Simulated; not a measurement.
Geometry relaxation of Si$_{2}$NH$_{5}$O$_{2}$ (part 1 of 3)

Si$_{2}$NH$_{5}$O$_{2}$, computed with RKS PBE0-D4/def2-TZVP.

The geometry: PBE-D4/def2-SVP start.

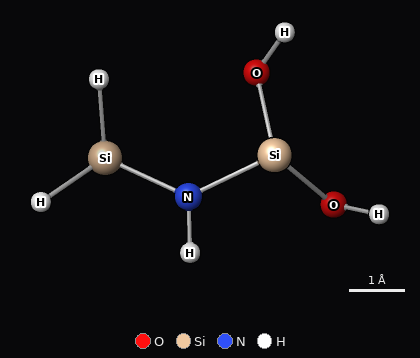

The structure as given in the input (ball-and-stick view, seen at a tilt).

The input
```yaml
crystal:
  periodic: [false, false, false]
  atoms:
    - {symbol: O, position_ang: [-1.249655, -0.505728, -1.081981]}
    - {symbol: Si, position_ang: [0.299317, -0.997187, -0.563454]}
    - {symbol: O, position_ang: [0.178669, -2.335290, 0.486614]}
    - {symbol: N, position_ang: [0.587866, 0.357014, 0.557012]}
    - {symbol: Si, position_ang: [-0.144479, 1.916093, 0.651437]}
    - {symbol: H, position_ang: [-1.484684, -0.831040, -1.968112]}
    - {symbol: H, position_ang: [0.629432, -3.113447, 0.114346]}
    - {symbol: H, position_ang: [1.278060, 0.144654, 1.290623]}
    - {symbol: H, position_ang: [0.809598, 2.984260, 1.135228]}
    - {symbol: H, position_ang: [-0.821023, 2.329671, -0.618812]}
basis:
  gaussian: {orbitals: def2-TZVP}
hamiltonian: {xc: pbe0, dispersion: d4}
relax: {f_tol: 0.005, max_steps: 150}
```

Launched with:
```bash
dft run in.yaml --threads 4 --pin off --events-out ev --progress --plain --max-ram 10444MiB
```

Output
```
Functional definition: PBE0
  name "PBE0"
  cite "Adamo & Barone, J. Chem. Phys. 110, 6158 (1999) doi:10.1063/1.478522"
  cite "Perdew, Burke & Ernzerhof, Phys. Rev. Lett. 77, 3865 (1996) doi:10.1103/PhysRevLett.77.3865"
  parent pbe
  parameter a = 0.25
  parameter kappa = 0.804
  parameter beta = 0.06672455060314922
  exchange = (1 - a)*pbe_x(kappa = kappa, mu = beta*pi^2/3) + a*exact_x
  correlation = pbe_c(beta = beta)
1213 factors; their error is unknown
mean field evaluation 1: about -21394.7086 eV, gradient 9.4e1 eV
mean field evaluation 2: about -21287.2452 eV, gradient 2.2e2 eV
mean field evaluation 4: about -21400.3827 eV, gradient 4.9e1 eV
mean field evaluation 8: about -21411.7310 eV, gradient 1.3e0 eV
mean field evaluation 16: about -21411.8153 eV, gradient 1.8e-3 eV
mean field -21411.81528385 eV, -786.8696982316 hartree, gradient 2.8e-5 eV, S^2 0.000000; 0 other end points of the search recorded, 0 dependent functions left out
the calculation of the forces begins
reference -21411.81531729 eV, -786.8696994609 hartree; 28, 28 occupied and 169, 169 virtual orbitals, 1213 factors
relax step   1: F+E_penalty+E_count = -21412.03593421 eV  Δ(F+E_penalty+E_count) = +0.000e0 eV  max|allowed force component| = 8.378e-1 eV/Å  Δτ_max = 0.0000 Å  (32 SCF iters, accepted)
these checks for a lower state are left out or cut short: starts, cluster_reference, orbital_swaps, neighbouring_geometries, increment
1213 factors; their error is unknown
mean field -21411.88451026 eV, -786.8722422556 hartree, gradient 1.3e-5 eV, S^2 0.000000; 0 other end points of the search recorded, 0 dependent functions left out
[... from here on the field's lines of each further geometry are left out, up to the last ...]
relax step   2: F+E_penalty+E_count = -21412.10638446 eV  Δ(F+E_penalty+E_count) = -7.045e-2 eV  max|allowed force component| = 5.637e-1 eV/Å  Δτ_max = 0.0356 Å  (35 SCF iters, accepted)
relax step   3: F+E_penalty+E_count = -21412.13355348 eV  Δ(F+E_penalty+E_count) = -2.717e-2 eV  max|allowed force component| = 7.839e-2 eV/Å  Δτ_max = 0.0533 Å  (35 SCF iters, accepted)
relax step   4: F+E_penalty+E_count = -21412.13713523 eV  Δ(F+E_penalty+E_count) = -3.582e-3 eV  max|allowed force component| = 1.224e-1 eV/Å  Δτ_max = 0.0217 Å  (36 SCF iters, accepted)
relax step   5: F+E_penalty+E_count = -21412.13982091 eV  Δ(F+E_penalty+E_count) = -2.686e-3 eV  max|allowed force component| = 1.471e-1 eV/Å  Δτ_max = 0.0243 Å  (35 SCF iters, accepted)
relax step   6: F+E_penalty+E_count = -21412.14244203 eV  Δ(F+E_penalty+E_count) = -2.621e-3 eV  max|allowed force component| = 7.410e-2 eV/Å  Δτ_max = 0.0401 Å  (35 SCF iters, accepted)
relax step   7: F+E_penalty+E_count = -21412.14374925 eV  Δ(F+E_penalty+E_count) = -1.307e-3 eV  max|allowed force component| = 1.025e-1 eV/Å  Δτ_max = 0.0414 Å  (35 SCF iters, accepted)
relax step   8: F+E_penalty+E_count = -21412.14714127 eV  Δ(F+E_penalty+E_count) = -3.392e-3 eV  max|allowed force component| = 4.499e-2 eV/Å  Δτ_max = 0.0665 Å  (34 SCF iters, accepted)
relax step   9: F+E_penalty+E_count = -21412.14397580 eV  Δ(F+E_penalty+E_count) = +3.165e-3 eV  max|allowed force component| = 3.586e-1 eV/Å  Δτ_max = 0.1908 Å  (40 SCF iters, rejected (line search))
relax step  10: F+E_penalty+E_count = -21412.13662873 eV  Δ(F+E_penalty+E_count) = +1.051e-2 eV  max|allowed force component| = 2.576e-1 eV/Å  Δτ_max = 0.0954 Å  (34 SCF iters, rejected (line search))
relax step  11: F+E_penalty+E_count = -21412.14941748 eV  Δ(F+E_penalty+E_count) = -2.276e-3 eV  max|allowed force component| = 8.981e-2 eV/Å  Δτ_max = 0.0459 Å  (34 SCF iters, accepted)
relax step  12: F+E_penalty+E_count = -21412.15222952 eV  Δ(F+E_penalty+E_count) = -2.812e-3 eV  max|allowed force component| = 8.844e-2 eV/Å  Δτ_max = 0.0992 Å  (35 SCF iters, accepted)
relax step  13: F+E_penalty+E_count = -21412.15387443 eV  Δ(F+E_penalty+E_count) = -1.645e-3 eV  max|allowed force component| = 2.081e-1 eV/Å  Δτ_max = 0.0912 Å  (33 SCF iters, accepted)
relax step  14: F+E_penalty+E_count = -21412.15820669 eV  Δ(F+E_penalty+E_count) = -4.332e-3 eV  max|allowed force component| = 2.329e-1 eV/Å  Δτ_max = 0.0752 Å  (35 SCF iters, accepted)
relax step  15: F+E_penalty+E_count = -21412.18919737 eV  Δ(F+E_penalty+E_count) = -3.099e-2 eV  max|allowed force component| = 3.465e-1 eV/Å  Δτ_max = 0.1956 Å  (34 SCF iters, accepted)
relax step  16: F+E_penalty+E_count = -21412.29590631 eV  Δ(F+E_penalty+E_count) = -1.067e-1 eV  max|allowed force component| = 4.148e-1 eV/Å  Δτ_max = 0.1952 Å  (34 SCF iters, accepted)
relax step  17: F+E_penalty+E_count = -21412.54703484 eV  Δ(F+E_penalty+E_count) = -2.511e-1 eV  max|allowed force component| = 7.520e-1 eV/Å  Δτ_max = 0.1967 Å  (40 SCF iters, accepted)
relax step  18: F+E_penalty+E_count = -21412.98467374 eV  Δ(F+E_penalty+E_count) = -4.376e-1 eV  max|allowed force component| = 9.986e-1 eV/Å  Δτ_max = 0.1949 Å  (37 SCF iters, accepted)
relax step  19: F+E_penalty+E_count = -21413.36275066 eV  Δ(F+E_penalty+E_count) = -3.781e-1 eV  max|allowed force component| = 1.884e0 eV/Å  Δτ_max = 0.1904 Å  (36 SCF iters, accepted)
relax step  20: F+E_penalty+E_count = -21413.69118476 eV  Δ(F+E_penalty+E_count) = -3.284e-1 eV  max|allowed force component| = 4.737e-1 eV/Å  Δτ_max = 0.1949 Å  (32 SCF iters, accepted)
relax step  21: F+E_penalty+E_count = -21413.85326969 eV  Δ(F+E_penalty+E_count) = -1.621e-1 eV  max|allowed force component| = 7.612e-1 eV/Å  Δτ_max = 0.1952 Å  (31 SCF iters, accepted)
relax step  22: F+E_penalty+E_count = -21413.91147407 eV  Δ(F+E_penalty+E_count) = -5.820e-2 eV  max|allowed force component| = 6.398e-1 eV/Å  Δτ_max = 0.1772 Å  (32 SCF iters, accepted)
relax step  23: F+E_penalty+E_count = -21413.96392785 eV  Δ(F+E_penalty+E_count) = -5.245e-2 eV  max|allowed force component| = 4.183e-1 eV/Å  Δτ_max = 0.0922 Å  (31 SCF iters, accepted)
relax step  24: F+E_penalty+E_count = -21414.04978081 eV  Δ(F+E_penalty+E_count) = -8.585e-2 eV  max|allowed force component| = 3.593e-1 eV/Å  Δτ_max = 0.1968 Å  (30 SCF iters, accepted)
relax step  25: F+E_penalty+E_count = -21414.13968509 eV  Δ(F+E_penalty+E_count) = -8.990e-2 eV  max|allowed force component| = 3.098e-1 eV/Å  Δτ_max = 0.1955 Å  (30 SCF iters, accepted)
relax step  26: F+E_penalty+E_count = -21414.22044339 eV  Δ(F+E_penalty+E_count) = -8.076e-2 eV  max|allowed force component| = 4.002e-1 eV/Å  Δτ_max = 0.1949 Å  (31 SCF iters, accepted)
relax step  27: F+E_penalty+E_count = -21414.29460270 eV  Δ(F+E_penalty+E_count) = -7.416e-2 eV  max|allowed force component| = 3.073e-1 eV/Å  Δτ_max = 0.1950 Å  (32 SCF iters, accepted)
relax step  28: F+E_penalty+E_count = -21414.34513310 eV  Δ(F+E_penalty+E_count) = -5.053e-2 eV  max|allowed force component| = 4.181e-1 eV/Å  Δτ_max = 0.1955 Å  (30 SCF iters, accepted)
relax step  29: F+E_penalty+E_count = -21414.38210923 eV  Δ(F+E_penalty+E_count) = -3.698e-2 eV  max|allowed force component| = 2.798e-1 eV/Å  Δτ_max = 0.2000 Å  (36 SCF iters, accepted)
relax step  30: F+E_penalty+E_count = -21414.39193207 eV  Δ(F+E_penalty+E_count) = -9.823e-3 eV  max|allowed force component| = 1.724e-1 eV/Å  Δτ_max = 0.1995 Å  (29 SCF iters, accepted)
relax step  31: F+E_penalty+E_count = -21414.39675426 eV  Δ(F+E_penalty+E_count) = -4.822e-3 eV  max|allowed force component| = 5.071e-2 eV/Å  Δτ_max = 0.0423 Å  (30 SCF iters, accepted)
relax step  32: F+E_penalty+E_count = -21414.39889984 eV  Δ(F+E_penalty+E_count) = -2.146e-3 eV  max|allowed force component| = 4.412e-2 eV/Å  Δτ_max = 0.0642 Å  (31 SCF iters, accepted)
relax step  33: F+E_penalty+E_count = -21414.38663396 eV  Δ(F+E_penalty+E_count) = +1.227e-2 eV  max|allowed force component| = 6.288e-1 eV/Å  Δτ_max = 0.1955 Å  (38 SCF iters, rejected (line search))
relax step  34: F+E_penalty+E_count = -21414.39988349 eV  Δ(F+E_penalty+E_count) = -9.837e-4 eV  max|allowed force component| = 6.156e-2 eV/Å  Δτ_max = 0.0330 Å  (32 SCF iters, accepted)
relax step  35: F+E_penalty+E_count = -21414.40184805 eV  Δ(F+E_penalty+E_count) = -1.965e-3 eV  max|allowed force component| = 1.844e-1 eV/Å  Δτ_max = 0.0976 Å  (31 SCF iters, accepted)
relax step  36: F+E_penalty+E_count = -21414.40337606 eV  Δ(F+E_penalty+E_count) = -1.528e-3 eV  max|allowed force component| = 2.416e-1 eV/Å  Δτ_max = 0.0675 Å  (30 SCF iters, accepted)
relax step  37: F+E_penalty+E_count = -21414.40572121 eV  Δ(F+E_penalty+E_count) = -2.345e-3 eV  max|allowed force component| = 1.750e-1 eV/Å  Δτ_max = 0.0417 Å  (33 SCF iters, accepted)
relax step  38: F+E_penalty+E_count = -21414.41014708 eV  Δ(F+E_penalty+E_count) = -4.426e-3 eV  max|allowed force component| = 4.159e-1 eV/Å  Δτ_max = 0.1757 Å  (37 SCF iters, accepted)
relax step  39: F+E_penalty+E_count = -21414.41414856 eV  Δ(F+E_penalty+E_count) = -4.001e-3 eV  max|allowed force component| = 3.231e-1 eV/Å  Δτ_max = 0.0696 Å  (32 SCF iters, accepted)
relax step  40: F+E_penalty+E_count = -21414.42255728 eV  Δ(F+E_penalty+E_count) = -8.409e-3 eV  max|allowed force component| = 3.057e-1 eV/Å  Δτ_max = 0.2000 Å  (36 SCF iters, accepted)
relax step  41: F+E_penalty+E_count = -21414.42060303 eV  Δ(F+E_penalty+E_count) = +1.954e-3 eV  max|allowed force component| = 4.125e-1 eV/Å  Δτ_max = 0.0869 Å  (31 SCF iters, rejected (line search))
relax step  42: F+E_penalty+E_count = -21414.42913252 eV  Δ(F+E_penalty+E_count) = -6.575e-3 eV  max|allowed force component| = 2.109e-1 eV/Å  Δτ_max = 0.0434 Å  (31 SCF iters, accepted)
relax step  43: F+E_penalty+E_count = -21414.43465826 eV  Δ(F+E_penalty+E_count) = -5.526e-3 eV  max|allowed force component| = 1.071e-1 eV/Å  Δτ_max = 0.0999 Å  (31 SCF iters, accepted)
relax step  44: F+E_penalty+E_count = -21414.43722043 eV  Δ(F+E_penalty+E_count) = -2.562e-3 eV  max|allowed force component| = 3.932e-1 eV/Å  Δτ_max = 0.0517 Å  (30 SCF iters, accepted)
relax step  45: F+E_penalty+E_count = -21414.40175000 eV  Δ(F+E_penalty+E_count) = +3.547e-2 eV  max|allowed force component| = 1.649e0 eV/Å  Δτ_max = 0.1951 Å  (38 SCF iters, rejected (line search))
relax step  46: F+E_penalty+E_count = -21414.44860444 eV  Δ(F+E_penalty+E_count) = -1.138e-2 eV  max|allowed force component| = 2.618e-1 eV/Å  Δτ_max = 0.0975 Å  (29 SCF iters, accepted)
relax step  47: F+E_penalty+E_count = -21414.46040164 eV  Δ(F+E_penalty+E_count) = -1.180e-2 eV  max|allowed force component| = 2.596e-1 eV/Å  Δτ_max = 0.1000 Å  (30 SCF iters, accepted)
relax step  48: F+E_penalty+E_count = -21414.43841244 eV  Δ(F+E_penalty+E_count) = +2.199e-2 eV  max|allowed force component| = 1.606e0 eV/Å  Δτ_max = 0.1466 Å  (30 SCF iters, rejected (line search))
relax step  49: F+E_penalty+E_count = -21414.46939065 eV  Δ(F+E_penalty+E_count) = -8.989e-3 eV  max|allowed force component| = 2.307e-1 eV/Å  Δτ_max = 0.0733 Å  (30 SCF iters, accepted)
relax step  50: F+E_penalty+E_count = -21414.47628246 eV  Δ(F+E_penalty+E_count) = -6.892e-3 eV  max|allowed force component| = 2.064e-1 eV/Å  Δτ_max = 0.0750 Å  (30 SCF iters, accepted)
relax step  51: F+E_penalty+E_count = -21414.48567780 eV  Δ(F+E_penalty+E_count) = -9.395e-3 eV  max|allowed force component| = 1.648e-1 eV/Å  Δτ_max = 0.1125 Å  (30 SCF iters, accepted)
relax step  52: F+E_penalty+E_count = -21414.48951767 eV  Δ(F+E_penalty+E_count) = -3.840e-3 eV  max|allowed force component| = 7.293e-2 eV/Å  Δτ_max = 0.1273 Å  (31 SCF iters, accepted)
relax step  53: F+E_penalty+E_count = -21414.49037974 eV  Δ(F+E_penalty+E_count) = -8.621e-4 eV  max|allowed force component| = 4.112e-2 eV/Å  Δτ_max = 0.0195 Å  (33 SCF iters, accepted)
relax step  54: F+E_penalty+E_count = -21414.49027810 eV  Δ(F+E_penalty+E_count) = +1.016e-4 eV  max|allowed force component| = 8.949e-2 eV/Å  Δτ_max = 0.0108 Å  (33 SCF iters, rejected (line search))
relax step  55: F+E_penalty+E_count = -21414.49046093 eV  Δ(F+E_penalty+E_count) = -8.119e-5 eV  max|allowed force component| = 6.804e-3 eV/Å  Δτ_max = 0.0052 Å  (34 SCF iters, accepted)
relax step  56: F+E_penalty+E_count = -21414.49048763 eV  Δ(F+E_penalty+E_count) = -2.670e-5 eV  max|allowed force component| = 1.095e-2 eV/Å  Δτ_max = 0.0093 Å  (33 SCF iters, accepted)
relax step  57: F+E_penalty+E_count = -21414.49049721 eV  Δ(F+E_penalty+E_count) = -9.576e-6 eV  max|allowed force component| = 6.833e-3 eV/Å  Δτ_max = 0.0035 Å  (34 SCF iters, accepted)
the calculation of the forces begins
reference -21414.29275585 eV, -786.9607436485 hartree; 28, 28 occupied and 169, 169 virtual orbitals, 1213 factors
relax step  58: F+E_penalty+E_count = -21414.49049968 eV  Δ(F+E_penalty+E_count) = -2.473e-6 eV  max|allowed force component| = 2.534e-3 eV/Å  Δτ_max = 0.0023 Å  (23 SCF iters, accepted)
1213 factors; their error is unknown
mean field evaluation 448: about -21414.2927 eV, gradient 1.2e-5 eV
```

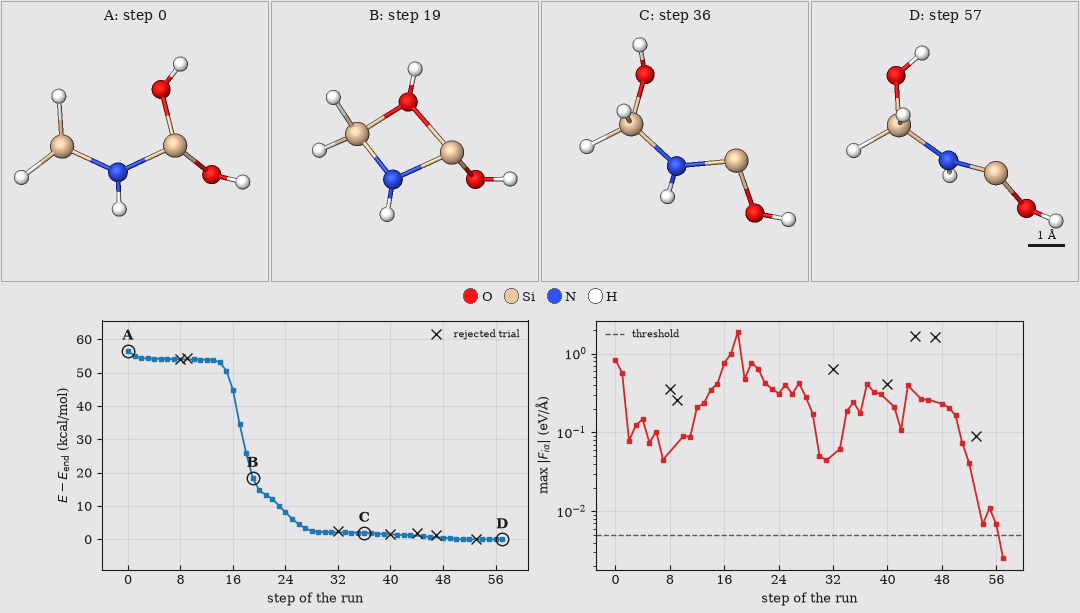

Frames of the relaxation (ball-and-stick view, seen at a tilt) above the curves, on which the letters mark them (the first geometry is step 0 here and step 1 in the log).

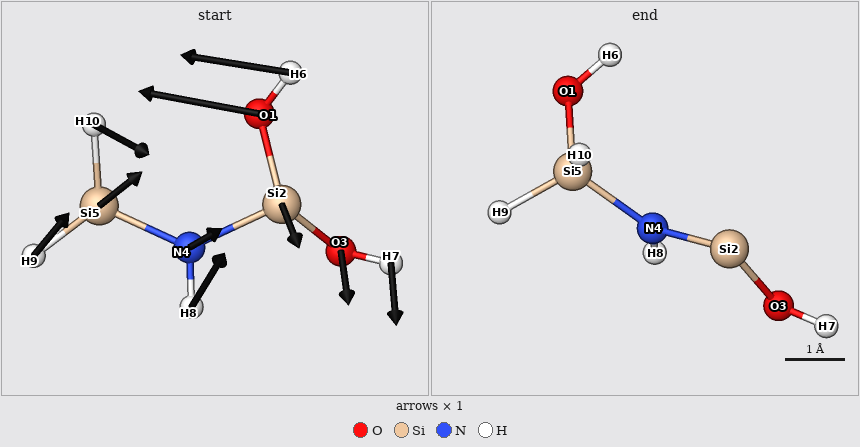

Before (left) and after (right) the relaxation, at one scale (ball-and-stick view, seen at a tilt). The black arrows give the displacements, at true length. The energy falls by 56.6 kcal/mol in 57 geometry steps. Largest force component: 0.84 eV/Å at the start, 0.0025 eV/Å at the end. The line search rejected the trial steps at points 8, 9, 32, 40, 44, 47, 53 (counted from 0) and went back. The largest move after the best rigid fit is that of O1, 2.18 Å. By element the largest moves are O 2.18 Å, H 2.09 Å, Si 1.02 Å, N 0.71 Å. Distances before and after: O1–Si2 1.706 → 4.185 Å, O1–Si5 3.177 → 1.644 Å, Si2–N4 1.781 → 1.721 Å, Si2–O3 1.705 → 1.666 Å. New bonds form: O1–Si5 (3.18 → 1.64 Å). Bonds break: O1–Si2 (1.71 → 4.19 Å). Among the angles that change: N4–Si5–H10 113.3° → 104.9°, O3–Si2–N4 102.7° → 97.4°, Si2–N4–Si5 130.8° → 126.6°. (Atoms are counted from 1 in the order of the input.)

```
mean field -21414.29272386 eV, -786.9607424728 hartree, gradient 2.1e-5 eV, S^2 0.000000; 1 other end points of the search recorded, 0 dependent functions left out
the calculation of the forces begins
reference -21414.29275585 eV, -786.9607436485 hartree; 28, 28 occupied and 169, 169 virtual orbitals, 1213 factors
Total energy: -21414.49053168 eV, -786.9680117761 hartree
Atom 0 at    -1.928219     1.474712    -0.454343 Å, force    -0.000439     0.002535     0.001486 eV/Å
Atom 1 at     1.190666    -1.316085    -0.470917 Å, force    -0.000836     0.000146     0.000043 eV/Å
Atom 2 at     1.219935    -2.498992     0.701185 Å, force     0.000657    -0.000408    -0.000250 eV/Å
Atom 3 at     0.190264    -0.195196     0.369365 Å, force     0.001025     0.000795    -0.001308 eV/Å
Atom 4 at    -0.309665     1.361917    -0.190662 Å, force     0.000738    -0.001082     0.000301 eV/Å
Atom 5 at    -2.313140     0.888878    -1.107744 Å, force    -0.000287    -0.001833    -0.001595 eV/Å
Atom 6 at     1.737481    -3.274125     0.473457 Å, force    -0.000165     0.000211     0.000501 eV/Å
Atom 7 at    -0.126736    -0.483119     1.290160 Å, force    -0.000618    -0.000405     0.000895 eV/Å
Atom 8 at    -0.046433     2.401827     0.827405 Å, force     0.000012    -0.000265     0.000154 eV/Å
Atom 9 at     0.468948     1.589184    -1.435005 Å, force    -0.000088     0.000304    -0.000227 eV/Å
Dipole moment:     0.023586    -0.373193    -0.047271 e Å
```

Trajectory as extended XYZ (Å, eV, eV/Å), 47 of the 58 frames kept, from step=1 to step=58
```
10
Properties=species:S:1:pos:R:3:forces:R:3 step=1 energy=-21412.03593
O    -1.2497   -0.5057   -1.0820    0.6413  -0.5094  -0.3468
Si    0.2993   -0.9972   -0.5635   -0.6640   0.0438   0.6026
O     0.1787   -2.3353    0.4866    0.3385   0.1596  -0.8378
N     0.5879    0.3570    0.5570   -0.2111   0.3084   0.2048
Si   -0.1445    1.9161    0.6514    0.6608  -0.6068  -0.3931
H    -1.4847   -0.8310   -1.9681    0.1515   0.2310   0.6481
H     0.6294   -3.1134    0.1143   -0.3339   0.5546   0.2955
H     1.2781    0.1447    1.2906   -0.4068   0.1389  -0.4597
H     0.8096    2.9843    1.1352   -0.2512  -0.2306  -0.0474
H    -0.8210    2.3297   -0.6188    0.0748  -0.0894   0.3340
```

Timing: the PBE0-D4/def2-TZVP relaxation behind this (10 atoms in its input) took 2.8 min of wall time on 4 threads of Intel Xeon Platinum 8259CL. The host was shared, and the program was a development build.
